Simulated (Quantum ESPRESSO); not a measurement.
# Bands of AlP along high-symmetry lines

AlP, hexagonal, space group P6₃mc (No. 186); a = 3.918 Å and c = 6.284 Å. The bands below were taken from a PBEsol calculation by Quantum ESPRESSO (a plane-wave cutoff of 544 eV and 6 × 6 × 4 k-points). Dots are the computed points. Zero is the top of the valence band.

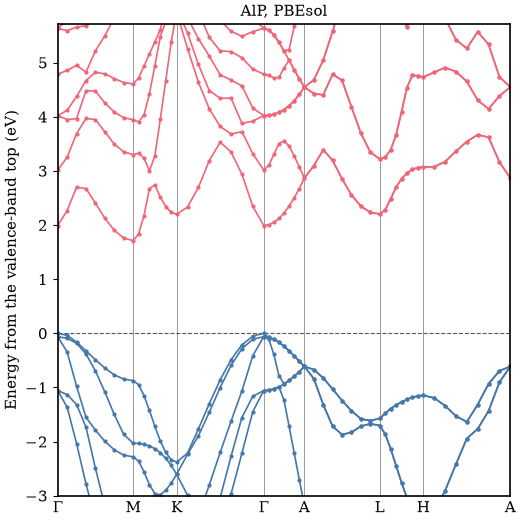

On the lines shown, the highest filled state is at Γ, the lowest empty one at M. That makes an indirect gap of 1.71 eV. Vertical transitions start at 1.99 eV, at Γ. Gaps from PBEsol tend to fall short of measured ones, often by a third or more. AlP normally takes another structure (F4̄3m).

| point | highest filled (eV) | lowest empty (eV) | difference (eV) |
| --- | --- | --- | --- |
| Γ | 0.00 | 1.99 | 1.99 |
| M | −0.87 | 1.71 | 2.58 |
| K | −2.38 | 2.20 | 4.58 |
| A | −0.61 | 2.87 | 3.48 |
| L | −1.57 | 2.20 | 3.77 |
| H | −1.15 | 3.07 | 4.22 |

The run (Quantum ESPRESSO's pw.x, bands at fixed density, PBEsol, AlP, 4 atoms, cutoff 40 Ry) took 22 s on 4 MPI ranks of Arm Neoverse V1, shared host. The earlier runs whose files it reads are not counted.

[This study's Quantum ESPRESSO runs used version 7.5.]
